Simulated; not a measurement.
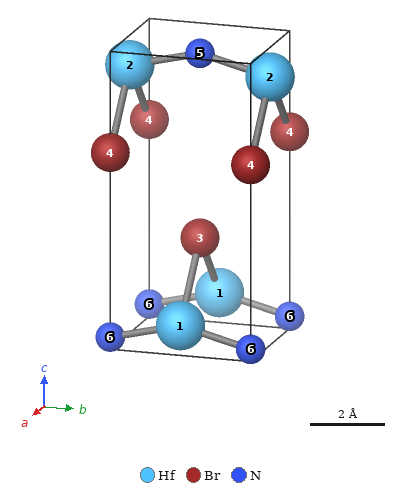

*The input geometry (ball-and-stick view of the cell of the calculation, seen slightly off an axis; atoms are numbered from 1 in the order of the input).*

Near neighbours in the crystal (not all of them lie inside the picture): Hf has 2 Br at 2.67 Å, 4 Hf at 3.16 Å and 4 N at 2.08 to 2.11 Å; Br has 2 Hf at 2.67 Å; N has 4 Hf at 2.08 to 2.11 Å.

Single-point calculation of HfBrN

HfBrN (Pmmn, 6 atoms in the cell), computed with DFT r2SCAN, scalar-relativistic, plane waves, PAW, no spin polarisation.

The structure derives from an entry of the Crystallography Open Database. Figures and captions count atoms from 1; the log counts them from 0 in places.

## Input
```yaml
crystal:
  lattice:
    - [3.4882081745, 0.0, 0.0]
    - [0.0, 4.0324662165, 0.0]
    - [0.0, 0.0, 8.4675423237]
  atoms:
    - { symbol: Hf, position: [0.0, 0.5, 0.1] }
    - { symbol: Hf, position: [0.5, 0.0, 0.9] }
    - { symbol: Br, position: [0.5, 0.5, 0.3393] }
    - { symbol: Br, position: [0.0, 0.0, 0.6607] }
    - { symbol: "N", position: [0.5, 0.5, 0.959] }
    - { symbol: "N", position: [0.0, 0.0, 0.041] }
basis:
  ecutwfc: 500
  fft_grid_basis: typed
kpoints:
  mp_grid: { grid: [8, 6, 4] }
hamiltonian:
  xc: r2scan
  pseudopotentials: { kind: paw }
scf:
  occupations: { method: gaussian, width: 0.05 }
output:
  forces: true
  stress: true
  eigenvalues: true
  bader: true
  write_density: true
  volumetric_format: npy
  elf: true
```

Hardware: 2 threads of Arm Neoverse N1, 98 GiB of memory available, shared host.

Launched with:
```bash
dft run input.yaml --threads 2 --pin off --max-ram 4096MiB --backend cpu --events-out ev --progress --plain --runs-dir out
```

## Log
```
Engine: dft, aarch64-unknown-linux-gnu
Pseudopotentials: kind: paw
Pseudopotential: Hf, paw, valence charge 26, recommended cutoff 500 eV (meta_gga), Hf.paw
Pseudopotential: Br, paw, valence charge 7, recommended cutoff 500 eV (meta_gga), Br.paw
Pseudopotential: N, paw, valence charge 5, recommended cutoff 500 eV (meta_gga), N.paw
Functional definition: r2SCAN
  parameter k0 = 0.174
  parameter k1 = 0.065
  parameter a1 = 4.9479
  exchange = r2scan_x(k0 = k0, k1 = k1, a1 = a1)
  correlation = r2scan_c
Crystal: 6 atoms, lattice volume = 119.105 Å³
Basis set: ecut = 500 eV, 3049 PW (Γ), exchange–correlation on 108×120×256 points (64 copies of the dense FFT grid, shifted against one another)
Bands: 46, of which v1, the nominal top of the filled ones, is band 38 counted from 1 (37 counted from 0)
Symmetry: 8 space group operations
Space group: Pmmn (ITA 59), of the structure as read, at distance tolerance 4.9e-5 Å
k-points: 60 of 192
Non-local potential: Hf, projectors of the file, l = 0: 3, l = 1: 2, l = 2: 2, l = 3: 3
Non-local potential: Br, projectors of the file, l = 0: 2, l = 1: 2, l = 2: 2
Non-local potential: N, projectors of the file, l = 0: 2, l = 1: 2, l = 2: 1
PAW form: soft (Blöchl's): semilocal exchange-correlation on the pseudo side does not see the compensation charge
PAW frozen core: Hf, regenerated for the run's functional (the file was generated under x = pbe(κ = 0.804, μ = 0.2195149727645171), c = pbe(β = 0.06672455060314922))
PAW frozen core: Br, regenerated for the run's functional (the file was generated under x = pbe(κ = 0.804, μ = 0.2195149727645171), c = pbe(β = 0.06672455060314922))
PAW frozen core: N, regenerated for the run's functional (the file was generated under x = pbe(κ = 0.804, μ = 0.2195149727645171), c = pbe(β = 0.06672455060314922))
PAW one-centre angular grid: Hf, 974 points (default); XC on 160 Gauss nodes
PAW one-centre angular grid: Br, 302 points (default); XC on 160 Gauss nodes
PAW one-centre angular grid: N, 302 points (default); XC on 160 Gauss nodes
Initial density: superposition of atomic densities (neutral atoms: chi_scale 0, normalization atom), corrected by the library's trained network
Initial wavefunctions: pseudopotential atomic-orbital guess
Functional: x = r2scan, c = r2scan; τ floored in thin density (d = 2e-4 eV/Å³)
SCF iter   1: F=—  HF=-37832.638318 eV  |F-HF|=—  |Δ(HF+E_count)|=         —  Δρ=6.55e-3  dr2=4.56e-2  dr2_τ=3.46e-1  ethr=1.77e-3  ⟨swp⟩=6.3  Hψ=11142  notcnv=0
preconditioner: auto → Resta (q_TF=auto, 2.531 Å⁻¹)  ε∞=4.7  [insulator: Δε(μ)=2.444 eV  Ē_g=13.776 eV  σ=0.050 eV  W_gap=1.00  n_scr=38 (ndim 8)  ℏωp=26.4 eV  f_vac=0.145  D(μ)=0.00/eV (n_scr^D=0)  ε∞_Penn≈4.7]
SCF iter   2: F=—  HF=-37832.715949 eV  |F-HF|=—  |Δ(HF+E_count)|=   7.76e-2  Δρ=3.85e-3  dr2=1.91e-2  dr2_τ=1.86e-3  ethr=6.01e-5  ⟨swp⟩=2.0  Hψ=5860  notcnv=0  defer=141
SCF iter   3: F=—  HF=-37832.713881 eV  |F-HF|=—  |Δ(HF+E_count)|=   2.07e-3  Δρ=2.39e-3  dr2=4.57e-3  dr2_τ=5.99e-4  ethr=2.51e-5  ⟨swp⟩=2.0  Hψ=4252  notcnv=0  defer=141
SCF iter   4: F=—  HF=-37832.714371 eV  |F-HF|=—  |Δ(HF+E_count)|=   4.90e-4  Δρ=1.05e-3  dr2=1.38e-3  dr2_τ=1.06e-4  ethr=6.01e-6  ⟨swp⟩=2.5  Hψ=4318  notcnv=0  defer=141
SCF iter   5: F=—  HF=-37832.714326 eV  |F-HF|=—  |Δ(HF+E_count)|=   4.49e-5  Δρ=1.91e-4  dr2=4.56e-5  dr2_τ=6.73e-6  ethr=1.82e-6  ⟨swp⟩=2.0  Hψ=4300  notcnv=0  defer=141
SCF iter   6: F=—  HF=-37832.714336 eV  |F-HF|=—  |Δ(HF+E_count)|=   9.45e-6  Δρ=5.15e-5  dr2=4.11e-6  dr2_τ=1.81e-7  ethr=6.00e-8  ⟨swp⟩=2.1  Hψ=4188  notcnv=0  defer=141
SCF iter   7: F=—  HF=-37832.714337 eV  |F-HF|=—  |Δ(HF+E_count)|=   1.48e-6  Δρ=1.01e-5  dr2=2.02e-7  dr2_τ=5.07e-9  ethr=5.41e-9  ⟨swp⟩=2.0  Hψ=4862  notcnv=0  defer=141
SCF iter   8: F=-37832.714337 eV  HF=-37832.714337 eV  |F-HF|=2.85e-9  |Δ(HF+E_count)|=   6.86e-8  Δρ=2.86e-6  dr2=1.11e-8  dr2_τ=1.65e-9  ethr=1.32e-10  ⟨swp⟩=10.7  Hψ=13055  notcnv=0
SCF 1 converged in 8 iterations: F = -37832.714337 eV  dr2 = 1.11e-8
  greatest PAW one-centre occupation: 0.998 electrons in one spin orbital (limit 2), on the Hf atom at site 1 (counted from 0), in its partial waves of l = 3
SCF converged after 8 iterations
Free energy (F): -37832.714337 eV
Harris-Foulkes:  -37832.714337 eV  (|F-HF|=2.85e-9)
Internal energy: -37832.714337 eV  (E = F + TS)
E sigma→0 (E₀):  -37832.714337 eV
Fermi energy:    10.599339 eV
--- Per-component energies (eV) ---
  E_band       = -420.028525
  E_kinetic    = 1385.187882
  E_local      = -21746.382982  (includes V_loc(G=0)·N_el)
  E_nonlocal   = -2262.594935
  E_hartree    = 10182.243402
  E_xc         = -1192.048941
  E_vxc        = -990.301674  (∫ρ·V_xc dr)
  E_paw        = -18704.067911  (= ΣΔE_a)
  E_vpaw       = 2779.669099  (= ΣTr[D̂ρ^β])
  E_aug_tail   = 0.000032  (compensation charges beyond the density's cutoff)
  E_vtau       = 49.906472  (kinetic-family band-sum trace: ∫τ·v_τ [+ j·A + Jᵃ·Aᵃ] dr)
  E_ewald      = -5495.318411
  E_core_change = 0.267527  (= ΣΔE_core)
  E_smearing   = -0.000000  (= −TS)
  E_closure    = -0.000000  (closes the sum)
  Σ components = -37832.714337   (vs F -37832.714337, Δ=0.00e0)
--- Forces (eV/Å), atoms counted from 1 ---
  atom   1  Hf     0.00000000     0.00000000     0.43793397
  atom   2  Hf     0.00000000     0.00000000    -0.43793397
  atom   3  Br     0.00000000     0.00000000     0.52587994
  atom   4  Br     0.00000000     0.00000000    -0.52587994
  atom   5  N      0.00000000     0.00000000     0.21932535
  atom   6  N      0.00000000     0.00000000    -0.21932535
  max |Σ_I F_I| component: 5.55e-17 eV/Å
--- Stress (GPa, compression-positive) ---
        7.784665       0.000000       0.000000
        0.000000       9.452950       0.000000
        0.000000       0.000000       6.407913
  P = ⅓ Tr σ = 7.8818 GPa (78.818 kbar)
--- Band table (eV; the first three rows and the last of 60) ---
  k-point 0: bands = ["-53.6061", "-53.5532", "-21.9546", "-21.8433", "-21.7239", "-21.6592", "-21.4687", "-21.4651", "-6.5308", "-5.8290", "-5.4813", "-5.1141", "-1.9921", "-1.9646", "-1.9631", "-1.9564", "-1.9537", "-1.9508", "-1.9365", "-1.9338", "-1.9116", "-1.9043", "-1.9005", "-1.8992", "-1.8893", "-1.7877", "4.2492", "4.9317", "5.3334", "5.3967", "6.5979", "6.6924", "7.0794", "7.4396", "7.5529", "7.7000", "8.6514", "9.3701", "11.8299", "12.8237", "13.3396", "14.3826", "14.5196", "15.0496", "15.2761", "15.8164"]
  k-point 1: bands = ["-53.6061", "-53.5532", "-21.9546", "-21.8433", "-21.7239", "-21.6592", "-21.4687", "-21.4651", "-6.4828", "-5.9660", "-5.3849", "-5.1191", "-1.9921", "-1.9646", "-1.9631", "-1.9564", "-1.9539", "-1.9508", "-1.9358", "-1.9338", "-1.9104", "-1.9043", "-1.9005", "-1.8992", "-1.8893", "-1.7889", "4.0870", "5.2112", "5.3399", "5.3978", "6.5913", "6.6429", "7.0351", "7.3742", "7.4950", "7.8141", "8.5736", "9.3617", "11.8300", "12.8318", "13.3249", "14.2736", "14.9513", "15.0488", "15.3906", "15.9589"]
  k-point 2: bands = ["-53.6061", "-53.5532", "-21.9546", "-21.8433", "-21.7239", "-21.6592", "-21.4687", "-21.4651", "-6.4125", "-6.0969", "-5.3146", "-5.1264", "-1.9921", "-1.9646", "-1.9631", "-1.9564", "-1.9540", "-1.9508", "-1.9352", "-1.9338", "-1.9092", "-1.9043", "-1.9004", "-1.8992", "-1.8893", "-1.7902", "3.9770", "5.3465", "5.3989", "5.4675", "6.5831", "6.5985", "6.9993", "7.1704", "7.5420", "7.9490", "8.4699", "9.3531", "11.8302", "12.8549", "13.2987", "14.1836", "15.0481", "15.4859", "15.7462", "15.9814"]
  k-point 59: bands = ["-53.5715", "-53.5715", "-22.0962", "-22.0962", "-21.7498", "-21.7498", "-21.5065", "-21.5065", "-5.4670", "-5.4670", "-4.2073", "-4.2073", "-1.9900", "-1.9900", "-1.9705", "-1.9705", "-1.9609", "-1.9609", "-1.9365", "-1.9365", "-1.9202", "-1.9202", "-1.8931", "-1.8931", "-1.7523", "-1.7523", "3.6433", "3.6433", "5.1341", "5.1341", "6.1901", "6.1901", "6.2532", "6.2532", "7.2172", "7.2172", "7.3297", "7.3297", "13.4407", "13.4407", "13.5832", "13.5832", "15.0559", "15.0559", "16.0078", "16.0078"]
--- Bader charges: 6 sites ---
  site symbol  charge [e]  shift [e]
     0     Hf      2.3937     0.0049
     1     Hf      2.3937     0.0049
     2     Br     -0.6477     0.0001
     3     Br     -0.6477     0.0001
     4      N     -1.7459     0.0050
     5      N     -1.7459     0.0050
  estimated error of the sums over rays = 4.7e-4 e
```

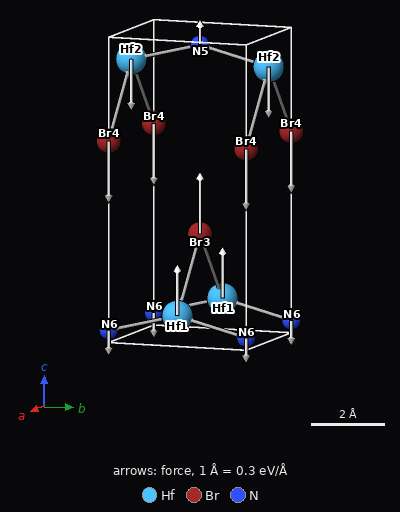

*Forces on the atoms as white arrows (ball-and-stick view of the cell of the calculation, seen slightly off an axis; atoms are numbered from 1 in the order of the input).*

The largest act on Br3, Br4 (0.53 eV/Å); Hf1, Hf2 (0.44 eV/Å); N5, N6 (0.22 eV/Å). The geometry is not a stationary point of this energy.

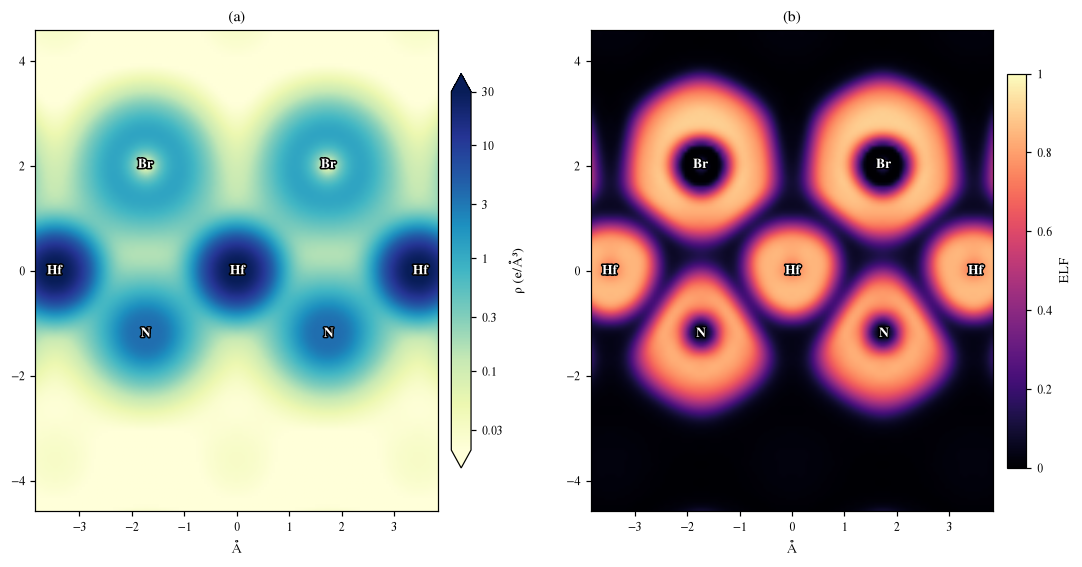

*(a) valence charge density (pseudo); (b) ELF on the (010) plane of the conventional cell.*

The section cuts through Hf, Br and N sites. Hf–Br (2.67 Å): the density is about 0.38 e/Å³ at the midpoint; the ELF is about 0.40 at the midpoint. Away from the nuclei the density in this plane falls to 0.008 e/Å³ at its lowest. The strong features right at Hf lie inside the PAW spheres (semicore, d or f shells) and say nothing about bonding. The fields are those of the smooth PAW valence density.

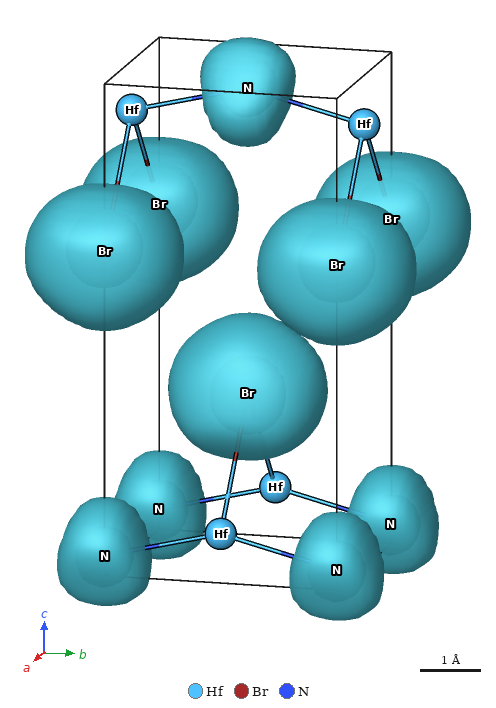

*Isosurface of the ELF at 0.75 (cyan), seen slightly off an axis. Only the valence region is drawn (cores and ρ < 0.01 e/Å³ removed). Sticks mark near contacts. The outline is the cell set on symmetry axes.*

Along the contacts the grid gives the following. Hf–N (2.08 Å): the ELF peaks at about 0.85 in the valence shell of N, 0.6 Å from its nucleus, and drops to about 0.25 between the two atoms. Hf–Br (2.67 Å): the ELF is about 0.40 at the midpoint.

## Summary

- outcome: converged
- space group (tolerance 0.01 Å): Pmmn (59)
- electrons treated: 76
- free energy: −37832.7143 eV
- Fermi energy: 10.599 eV
- gap on the k-point mesh: 2.46 eV
- pressure: 7.88 GPa
- largest force (length of the vector): 0.526 eV/Å
- wall time: 86 s (CPU time 2.8 min)
- peak memory: 0.77 GiB

Spin–orbit coupling is left out, which matters for Hf. The cell is under a pressure of 7.9 GPa at this level, so it is not at its equilibrium volume.
